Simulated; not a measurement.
# λ, α²F and ρ(T) of Hf (P6_3/mmc), part 2 of 3

Wanted: the electron–phonon coupling λ, α²F(ω) and the phonon-limited resistivity of Hf (P6_3/mmc), on meshes from cheap to dear.

DFT PBE, scalar-relativistic, plane waves, PAW.

So far. Step 2 (Relaxation): The largest force is now zero by symmetry and the largest stress component 0.024 GPa. Step 3 (Tight relaxation): The largest force is now zero by symmetry and the largest stress component 0.0067 GPa, small enough for phonons. The relaxed cell has a = 3.204, c = 5.073 Å (conventional setting).

## (4) Phonons by linear response: q 2×2×2, k 6×6×4

Couplings are defined for a stable lattice alone, so phonons come first.

Contents of input.yaml:

```yaml
crystal:
  lattice:
    - [3.2043704354, 0.0, 0.0]
    - [-1.6021852177, 2.7750662002, 0.0]
    - [0.0, 0.0, 5.0726244145]
  atoms:
    - { symbol: Hf, position: [0.3333333333, 0.6666666667, 0.25] }
    - { symbol: Hf, position: [0.6666666667, 0.3333333333, 0.75] }
kpoints:
  mp_grid: { grid: [6, 6, 4] }
hamiltonian:
  xc: pbe
scf:
  occupations: { method: methfessel_paxton, width: 0.2 }
output:
  eigenvalues: true
phonons:
  method: dfpt
  qmesh: [2, 2, 2]
  temperatures: { t_max: 1000, t_step: 50 }
  qpath:
    path:
      - [[0.0, 0.0, 0.0], [0.5, 0.0, 0.0], [0.33333333, 0.33333333, 0.0], [0.0, 0.0, 0.0], [0.0, 0.0, 0.5], [0.5, 0.0, 0.5], [0.33333333, 0.33333333, 0.5], [0.0, 0.0, 0.5]]
      - [[0.5, 0.0, 0.5], [0.5, 0.0, 0.0]]
      - [[0.33333333, 0.33333333, 0.5], [0.33333333, 0.33333333, 0.0]]
    npoints: 10
```

The run is started by

```console
dft run input.yaml --threads 4 --pin off --max-ram 10240MiB --backend cpu --events-out ev --progress --plain --runs-dir out
```

Numbers of over 12 decimals in the logs are rounded to 6 here.

What it wrote:

```text
[...]
Crystal: 2 atoms, lattice volume = 45.108 Å³
Basis set: ecut = 420 eV, 881 PW (Γ), exchange–correlation on 48×48×72 points (8 copies of the dense FFT grid, shifted against one another)
Bands: 32, of which v1, the nominal top of the filled ones, is band 26 counted from 1 (25 counted from 0)
Symmetry: 24 space group operations
k-points: 21 of 144
[...]
SCF iter   1: F=—  HF=-31442.698934 eV  |F-HF|=—  |Δ(HF+E_count)|=         —  Δρ=3.19e-3  dr2=2.57e-3  ethr=1.77e-3  ⟨swp⟩=4.2  Hψ=2155  notcnv=0
[...]
SCF iter   9: F=-31442.699424 eV  HF=-31442.699424 eV  |F-HF|=1.82e-11  |Δ(HF+E_count)|=  6.91e-11  S|Δr|=    0.00e0  Δρ=1.65e-7  dr2=9.15e-12  ethr=1.00e-12  ⟨swp⟩=7.2  Hψ=4182  notcnv=0
SCF 1 converged in 9 iterations: F = -31442.699424 eV  dr2 = 9.15e-12
[...]
NSCF: frozen V_eff on 21 k-points
[...]
DFPT response loops at q = (0, 0, 0) (fractional): preconditioner auto → Kerker (q_TF=auto, 2.794 Å⁻¹) (partly filled bands, converged f_vac=0.000); β = 1.00, the filter's whole step (`scf.mixing.beta` (0.50) is not read by the response loops under this deck's `scf.mixing.preconditioner`; to damp them name `kerker` or `kerker_dos`, under which they read `scf.mixing.beta`, and type it under 1.00, their step now; both keys bind the ground state too); Broyden in place of MSR1
[...]
SCF converged after 9 iterations
Stability not checked: this state was not tested for a lower state beside it, because cold or Methfessel-Paxton smearing, or corrected tetrahedra, fill the levels in a way that the test cannot read (fill_not_monotonic; see scf.lower_state_search)
Free energy (F): -31442.699424 eV
[...]
Internal energy: -31442.691169 eV  (E = F + TS)
E sigma→0 (E₀):  -31442.697360 eV
Entropy (-TS):   -0.008255 eV (-4.127 meV/atom)
Fermi energy:    19.781010 eV
[...]
--- Band table (eV; the first three rows and the last of 21) ---
  k-point 0: bands = [... 22 lower, 12.3788, 16.0367, 20.3336, 20.8959, 20.8959, 21.1726, 21.7074, 21.7074, ... 2 higher]
  k-point 1: bands = [... 22 lower, 12.9330, 15.6677, 19.7962, 20.6990, 20.6990, 20.7130, 21.3145, 21.3145, ... 2 higher]
  k-point 2: bands = [... 22 lower, 14.3368, 14.3368, 19.8785, 19.8785, 20.7871, 20.7871, 20.7871, 20.7871, ... 2 higher]
  k-point 20: bands = [... 22 lower, 17.9902, 17.9902, 18.2756, 18.2756, 19.5163, 19.5163, 22.2339, 22.2339, ... 2 higher]
--- Phonons (Γ-DFPT): 2 representative perturbations + reference (Σ response iterations 6) ---
  ASR residual: 4.731e-5 → 0.000e0 eV/Å²; symmetrization residual: 8.374e-11 eV/Å²
  ASR residual per site (eV/Å²): 4.73e-5 4.73e-5
  Γ frequencies (cm⁻¹): 0.00 0.00 0.00 75.87 75.87 113.75
--- Phonons (arbitrary-q DFPT): 4 irreducible q on the 2×2×2 mesh ---
  q = [0.0000, 0.0000, 0.0000] (star 1, of the zone-centre solve; hermiticity 4.41e-13, symmetrization 1.97e-11): -0.00 0.00 0.00 75.87 75.87 113.75
  q = [0.0000, 0.0000, -0.5000] (star 1, 2 solved perturbations in 60 linear systems a pass and spin channel, the states on 39 of 144 k-point pairs; hermiticity 6.11e-12, symmetrization 2.96e-12): 53.32 53.32 53.32 53.32 103.18 103.18
  q = [0.0000, -0.5000, 0.0000] (star 3, 3 solved perturbations on 39 of 144 k-point pairs; hermiticity 3.97e-13, symmetrization 3.37e-13): 55.38 71.60 116.74 119.46 127.23 129.39
[...]
sum rule: each row above includes the acoustic sum rule's correction from the zone centre's row sums; it moved no ω² by more than (0.27 cm⁻¹)²
  mesh force constants: q→R imaginary residual 1.42e-17; ASR residual 4.731e-5 → 0.000e0 eV/Å²; symmetrization residual 9.770e-15 eV/Å²
  interpolated dispersion: 93 rows × 6 modes
  density of states and harmonic sums: on the 22×22×12 q-mesh, interpolated from the force constants of a 2×2×2 supercell (no non-analytic term)
  largest difference from the sums on the solved wave vectors: F 8.15e-2 eV, S 1.14e-4 and C_V 3.23e-5 eV/K
  zero-point energy: 0.036844 eV/cell   skipped modes (ω ≤ 0): 3   left out of the sums: 8.61e-5 of the cell's modes: C_V's classical limit lies that fraction below 3 k_B per atom; for a crystal, a wire or a layer, F and S can be off by more, and a phonons.interpolated_qmesh denser along its periods is the remedy for the sampling
```

Elapsed: 16 s, on 4 threads of Arm Neoverse V2, shared host; peak memory 0.54 GiB.

This step gave:

| Item | Value |
| --- | --- |
| zero point energy | 0.03684 eV/cell |
| share of imaginary modes in the plain interpolation between solved wavevectors | 0 |
| highest frequency, solved or plainly interpolated | 150 cm⁻¹ |
| Debye temperature (second moment) | 191 K |

Solved on the 2×2×2 mesh alone; all other wavevectors are interpolated. Phonon branches along the path, in cm⁻¹:

```csv
point,branch 1,branch 2,branch 3,branch 4,branch 5,branch 6
Γ,0,0,0,76,76,114
M,55,72,117,120,127,129
K,97,100,100,117,117,133
Γ,0,0,0,76,76,114
A,53,53,53,53,103,103
L,97,97,97,97,149,149
H,91,91,116,116,150,150
A,53,53,53,53,103,103
jump to L,97,97,97,97,149,149
M,55,72,117,120,127,129
jump to H,91,91,116,116,150,150
K,97,100,100,117,117,133
```

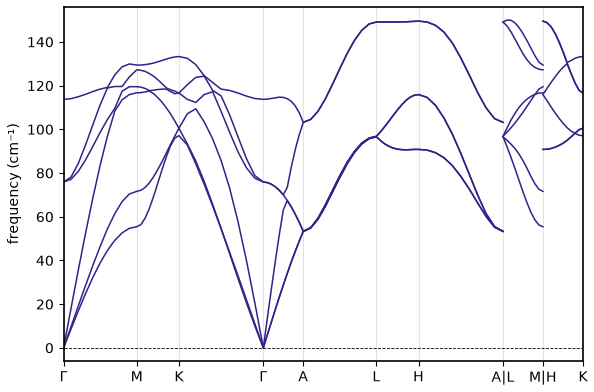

Phonon branches along the path.

Lowest modes at the softest wavevector of the mesh. Modes at q = (0.000, 0.000, 0.500):

```csv
mode,frequency (cm⁻¹)
1,53.3
2,53.3
3,53.3
4,53.3
5,103.2
6,103.2
```

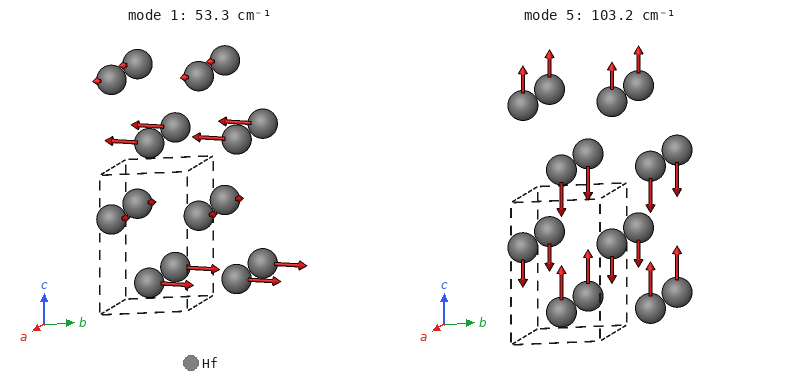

Displacement patterns of modes 1 and 5 at q = (0.000, 0.000, 0.500); arrows are exaggerated. 2×2×2 cells are drawn.

Among the solved wavevectors the lowest mode, translations apart, is 53.3 cm⁻¹, so these are real on this k mesh.

## (5) Electron–phonon run: q 2×2×2, k 6×6×4, scattering 12×12×8

The cheapest meshes give a first estimate and the cost of a run.

input.yaml, as its differences from that of step 4:

```diff
@@ -26 +26,6 @@
     npoints: 10
+  electrical_resistivity:
+    mesh: [12, 12, 8]
+    temperatures: [20.0, 50.0, 80.0, 100.0, 150.0, 200.0, 273.0, 300.0, 400.0, 500.0, 600.0, 800.0]
+  superconductivity: { mesh: [12, 12, 8], eliashberg_equations: false }
+  electron_occupations: "off"
```

What it wrote:

```text
[...]
Crystal: 2 atoms, lattice volume = 45.108 Å³
Basis set: ecut = 420 eV, 881 PW (Γ), exchange–correlation on 48×48×72 points (8 copies of the dense FFT grid, shifted against one another)
Bands: 32, of which v1, the nominal top of the filled ones, is band 26 counted from 1 (25 counted from 0)
Symmetry: 24 space group operations
k-points: 21 of 144
[...]
SCF iter   1: F=—  HF=-31442.698934 eV  |F-HF|=—  |Δ(HF+E_count)|=         —  Δρ=3.19e-3  dr2=2.57e-3  ethr=1.77e-3  ⟨swp⟩=4.2  Hψ=2155  notcnv=0
[...]
SCF iter   9: F=-31442.699424 eV  HF=-31442.699424 eV  |F-HF|=1.82e-11  |Δ(HF+E_count)|=  6.91e-11  S|Δr|=    0.00e0  Δρ=1.65e-7  dr2=9.15e-12  ethr=1.00e-12  ⟨swp⟩=7.2  Hψ=4182  notcnv=0
SCF 1 converged in 9 iterations: F = -31442.699424 eV  dr2 = 9.15e-12
[...]
SCF iter   1: F=—  HF=-31442.698934 eV  |F-HF|=—  |Δ(HF+E_count)|=         —  Δρ=3.19e-3  dr2=2.57e-3  ethr=1.77e-3  ⟨swp⟩=4.2  Hψ=2155  notcnv=0
[...]
SCF iter   9: F=-31442.699424 eV  HF=-31442.699424 eV  |F-HF|=3.64e-12  |Δ(HF+E_count)|=  6.91e-11  S|Δr|=    0.00e0  Δρ=1.65e-7  dr2=9.13e-12  ethr=1.00e-12  ⟨swp⟩=3.4  Hψ=2717  notcnv=0
SCF 2 converged in 9 iterations: F = -31442.699424 eV  dr2 = 9.13e-12
[...]
SCF converged after 9 iterations
[...]
Free energy (F): -31442.699424 eV
[...]
Internal energy: -31442.691169 eV  (E = F + TS)
E sigma→0 (E₀):  -31442.697360 eV
Entropy (-TS):   -0.008255 eV (-4.127 meV/atom)
Fermi energy:    19.781010 eV
[...]
--- Band table (eV; the first three rows and the last of 21) ---
  k-point 0: bands = [... 22 lower, 12.3788, 16.0367, 20.3336, 20.8959, 20.8959, 21.1726, 21.7074, 21.7074, ... 2 higher]
  k-point 1: bands = [... 22 lower, 12.9330, 15.6677, 19.7962, 20.6990, 20.6990, 20.7130, 21.3145, 21.3145, ... 2 higher]
  k-point 2: bands = [... 22 lower, 14.3368, 14.3368, 19.8785, 19.8785, 20.7871, 20.7871, 20.7871, 20.7871, ... 2 higher]
  k-point 20: bands = [... 22 lower, 17.9902, 17.9902, 18.2756, 18.2756, 19.5163, 19.5163, 22.2339, 22.2339, ... 2 higher]
[...]
ASR residual: 4.999e-5 → 0.000e0 eV/Å²; symmetrization residual: 8.374e-11 eV/Å²
  ASR residual per site (eV/Å²): 5.00e-5 5.00e-5
  Γ frequencies (cm⁻¹): 0.00 0.00 0.00 75.87 75.87 113.75
--- Phonons (arbitrary-q DFPT): 4 irreducible q on the 2×2×2 mesh ---
[...]
interpolated dispersion: 93 rows × 6 modes
[...]
--- Electrical resistivity: potentials and phonons of a 2×2×2 supercell ---
  scattering by harmonic phonons alone, with no dipole-dipole term; scattering by other electrons, impurities, surfaces and spin disorder is left out, and so is spin–orbit coupling
  the resistivity is that of a variational response, whose dependence on the energy is improved iteratively
  at the Fermi level of each mesh (of a tensor a third of its trace):
           mesh   spin    states/(eV spin)  plasma energy (eV)         λ      λ_tr    ħω_log (meV)
        12×12×8                     0.6943              4.1735    0.3894    0.4121          10.590
          6×6×4                     0.7737              4.1264    0.4467    0.4785          10.530
  resistivity on the deck's mesh, µΩ·cm:
     T (K)       trace/3  mesh converged            xx            yy            zz    lowest order   relaxation time
     20.00     1.2807e-1              no     1.2936e-1     1.2936e-1     1.2549e-1       2.0929e-1         1.6056e-1
     50.00      2.3557e0              no      2.3818e0      2.3818e0      2.3033e0        2.7040e0          2.3455e0
     80.00      5.7069e0              no      5.7499e0      5.7499e0      5.6207e0        5.9901e0          5.5360e0
    100.00      7.8970e0              no      7.9464e0      7.9464e0      7.7981e0        8.1512e0          7.6272e0
    150.00      1.3121e1              no      1.3183e1      1.3183e1      1.2997e1        1.3398e1          1.2632e1
    200.00      1.8186e1              no      1.8259e1      1.8259e1      1.8042e1        1.8553e1          1.7494e1
    273.00      2.5527e1              no      2.5610e1      2.5610e1      2.5363e1        2.6100e1          2.4544e1
    300.00      2.8248e1              no      2.8332e1      2.8332e1      2.8081e1        2.8923e1          2.7157e1
    400.00      3.8406e1              no      3.8484e1      3.8484e1      3.8249e1        3.9641e1          3.6914e1
    500.00      4.8747e1              no      4.8800e1      4.8800e1      4.8641e1        5.0926e1          4.6839e1
    600.00      5.9308e1              no      5.9310e1      5.9310e1      5.9302e1        6.2963e1          5.6966e1
    800.00      8.1117e1              no      8.0929e1      8.0929e1      8.1495e1        8.9530e1          7.7842e1
  mean free path at 20 K (of a tensor a third of its trace): 1342 nm by what each carries, 1076 by the Fermi surface alone
  Hall coefficient in a weak field at 20 K (a third of the trace): 1.049e-10 m³/C (as a tensor it moves by 30.7 % between the two finest meshes); by each state's relaxation time: 5.029e-11 m³/C; by a constant relaxation time: -1.440e-10 m³/C
[...]
the resistivity times a path that all electrons share, by the Fermi surface of the deck's mesh alone (a third of the trace): 1.379e-15 Ω·m²
  not converged in the mesh (λ; λ_tr; the resistivity at 20 K by 38.28 %; the resistivity at 50 K by 46.76 %; the resistivity at 80 K by 46.68 %; the resistivity at 100 K by 46.35 %; the resistivity at 150 K by 45.27 %; the resistivity at 200 K by 44.05 %; the resistivity at 273 K by 42.27 %; the resistivity at 300 K by 41.62 %; the resistivity at 400 K by 39.38 %; the resistivity at 500 K by 37.26 %; the resistivity [...]
  vibrations of 8 cells: unjudged by the run; compare a larger repeat
  the changes of the potential over all sites missed a rigid shift's by 0.00 % (the site terms' by 0.02 %)
  between the force constants' wavevectors the phonons are obtained by Fourier interpolation alone: phonons.electron_occupations is off
--- Superconductivity: potentials and phonons of a 2×2×2 supercell ---
  pairing by harmonic phonons, in the closed forms alone; spin fluctuations are left out, and so is spin–orbit coupling
           mesh         λ    ħω_log (meV)  μ* declared at (meV)
        12×12×8    0.3894          10.590               12.036
          6×6×4    0.4467          10.530               11.793
  λ by the species' shares of the modes' patterns: Hf 0.3894
  transition temperature on the deck's mesh (K), isotropic and anisotropic, restricted to the Fermi surface (FSR) and over the full bandwidth (FBW), and the last with the density of states resolved in a narrower window:
        μ*   McMillan   Allen–Dynes      iso. FSR      iso. FBW    aniso. FSR    aniso. FBW  narrow window
      0.08      0.703         0.714             -             -             -             -              -
      0.10      0.441         0.447             -             -             -             -              -
      0.12      0.251         0.255             -             -             -             -              -
      0.13      0.181         0.183             -             -             -             -              -
      0.14      0.126         0.127             -             -             -             -              -
      0.16      0.053         0.053             -             -             -             -              -
      0.20      0.004         0.004             -             -             -             -              -
  not judged without the Eliashberg equations: between neighbouring meshes, the two finest first, λ moves by 14.71 %
  vibrations of 8 cells: unjudged by the run; compare a larger repeat
[...]
```

Run time: 53 s. Hardware: 4 threads; peak memory 0.82 GiB; 3.2 min of CPU time.

This step gave:

```
resistivity at 300 K                 : 28.25 μΩ cm, mean of the axes
coupling constant λ                  : 0.3894
density of states at the Fermi level : 0.6943 states/eV a spin and cell
log mean phonon energy ħω_log        : 10.59 meV
transport coupling constant λ_tr     : 0.4126, 0.4126, 0.4109 (xx, yy, zz)
Drude plasma energy                  : 4.165, 4.165, 4.19 eV (xx, yy, zz)
resistivity times mean free path     : 14.55, 14.55, 12.29 × 10⁻¹⁶ Ω m² (xx, yy, zz)
second-moment phonon energy ħω₂      : 12.04 meV
coupling λ by branch                 : 0.0981, 0.0695, 0.0586, 0.0488, 0.0516, 0.0627 (branches by rank of frequency)
```

Phonon-limited, linearised Boltzmann equation on a 12x12x8 mesh. Resistivity against temperature; values in μΩ cm:

```csv
temperature (K),along x,along z
20,0.129,0.126
50,2.38,2.30
80,5.75,5.62
100,7.95,7.80
150,13.2,13
200,18.3,18.0
273,25.6,25.4
300,28.3,28.1
400,38.5,38.2
500,48.8,48.6
600,59.3,59.3
800,80.9,81.5
```

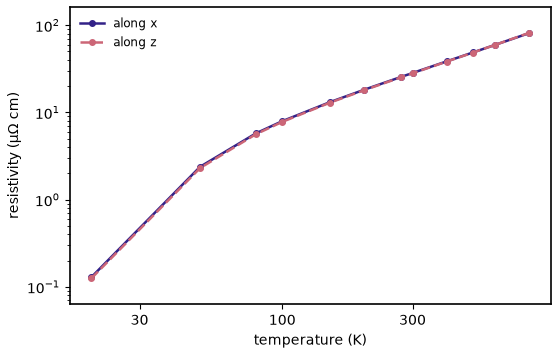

Resistivity against temperature.

By its own test the run is not converged in the mesh. λ = 0.389 and 28.2 μΩ cm at 300 K. The run's own test puts 42 % between its two finest meshes on the component of the resistivity at 300 K that moves most, so it is not converged. By the run's own test λ moves by 15 % between its two finest scattering meshes.

## (6) Coupling and resistivity: q 3×3×2, k 9×9×4, scattering 12×12×8

The next rung changes the q mesh, which sets the reach of the force constants and couplings; the k mesh of the density and its response; the phonon self-energy between the q points, now taken in.

input.yaml, as its differences from that of step 5:

```diff
@@ -9,3 +9,3 @@
 kpoints:
-  mp_grid: { grid: [6, 6, 4] }
+  mp_grid: { grid: [9, 9, 4] }
 hamiltonian:
@@ -18,3 +18,3 @@
   method: dfpt
-  qmesh: [2, 2, 2]
+  qmesh: [3, 3, 2]
   temperatures: { t_max: 1000, t_step: 50 }
@@ -29,3 +29,2 @@
     temperatures: [20.0, 50.0, 80.0, 100.0, 150.0, 200.0, 273.0, 300.0, 400.0, 500.0, 600.0, 800.0]
-  superconductivity: { mesh: [12, 12, 8], eliashberg_equations: false }
-  electron_occupations: "off"
+  superconductivity: { mesh: [12, 12, 8] }
```

What it wrote:

```text
[...]
Crystal: 2 atoms, lattice volume = 45.108 Å³
Basis set: ecut = 420 eV, 881 PW (Γ), exchange–correlation on 48×48×72 points (8 copies of the dense FFT grid, shifted against one another)
Bands: 32, of which v1, the nominal top of the filled ones, is band 26 counted from 1 (25 counted from 0)
Symmetry: 24 space group operations
k-points: 36 of 324
[...]
gaps at the Fermi level over the full bandwidth under μ* = 0.1, 0.119 K: 0.039 to 0.087 meV
[...]
not converged in the mesh (λ, the transition temperature): between neighbouring meshes, the two finest first, λ moves by 13.89 % and the anisotropic transition temperature over the full bandwidth at μ* = 0.13 by 142.74 %; converged means that the two finest part by at most 2.00 % and 5.00 %
  vibrations of 18 cells: unjudged by the run; compare a larger repeat
[...]
[key lines of the parts left out:]
SCF converged after 10 iterations
Free energy (F): -31442.734066 eV
Fermi energy:    19.714940 eV
```

The job ended after 2.6 min (4 threads; peak memory 2.4 GiB).

This step gave:

| Quantity | Value |
| --- | --- |
| zero point energy | 0.03870 eV/cell |
| highest frequency, solved or plainly interpolated | 155.5 cm⁻¹ |
| Debye temperature (second moment) | 201 K |
| resistivity at 300 K | 29.28 μΩ cm, mean of the axes |
| coupling constant λ | 0.3927 |
| density of states at the Fermi level | 0.6957 states/eV a spin and cell |
| log mean phonon energy ħω_log | 10.92 meV |
| transport coupling constant λ_tr | 0.4245, 0.4245, 0.437 (xx, yy, zz) |
| Drude plasma energy | 4.161, 4.161, 4.2 eV (xx, yy, zz) |
| resistivity times mean free path | 14.57, 14.57, 12.23 × 10⁻¹⁶ Ω m² (xx, yy, zz) |
| second-moment phonon energy ħω₂ | 12.01 meV |
| coupling λ by branch | 0.106, 0.0758, 0.053, 0.0564, 0.0523, 0.0495 (branches by rank of frequency) |

Phonon-limited, linearised Boltzmann equation on a 12x12x8 mesh. The resistivity by temperature; values in μΩ cm:

```csv
temperature (K),along x,along z
20,0.112,0.108
50,2.50,2.52
80,5.97,6.02
100,8.23,8.30
150,13.6,13.7
200,18.8,19.0
273,26.4,26.6
300,29.2,29.5
400,39.6,40.1
500,50.2,50.9
600,61.0,61.9
800,83.0,84.7
```

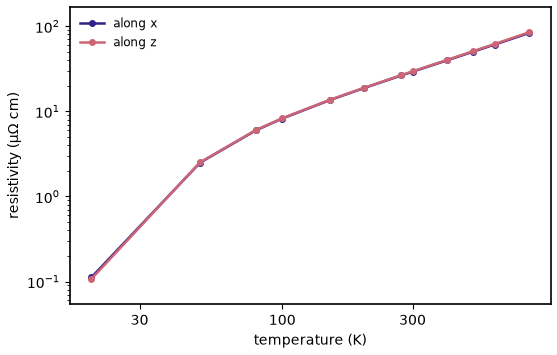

Resistivity, plotted against temperature.

The run reports squared frequencies that differ by up to 28 % between the solve mesh and the fine mesh. By its own test the run is not converged in the mesh. λ = 0.393 and 29.3 μΩ cm at 300 K, against 0.389 and 28.2 in the run with q 2×2×2, k 6×6×4, scattering 12×12×8 (+0.8 % and +3.6 %). The run's own test puts 39 % between its two finest meshes on the component of the resistivity at 300 K that moves most, more than that change; on the next coarser mesh the mean ρ changes by +2.1 % between the two runs, against +3.6 % on the finest. By the run's own test λ moves by 14 % between its two finest scattering meshes.

(Continued in part 3 of 3.)

[Logs are printed without paths, hosts, clocks, repeated set-up lines and the standing remarks that a program may print on its own settings, such as how far it seeks lower states.]

[Hosts, paths, dates, database ids (printed as entryN), source tags and the programs' standing remarks are cut or masked in the printed files.]
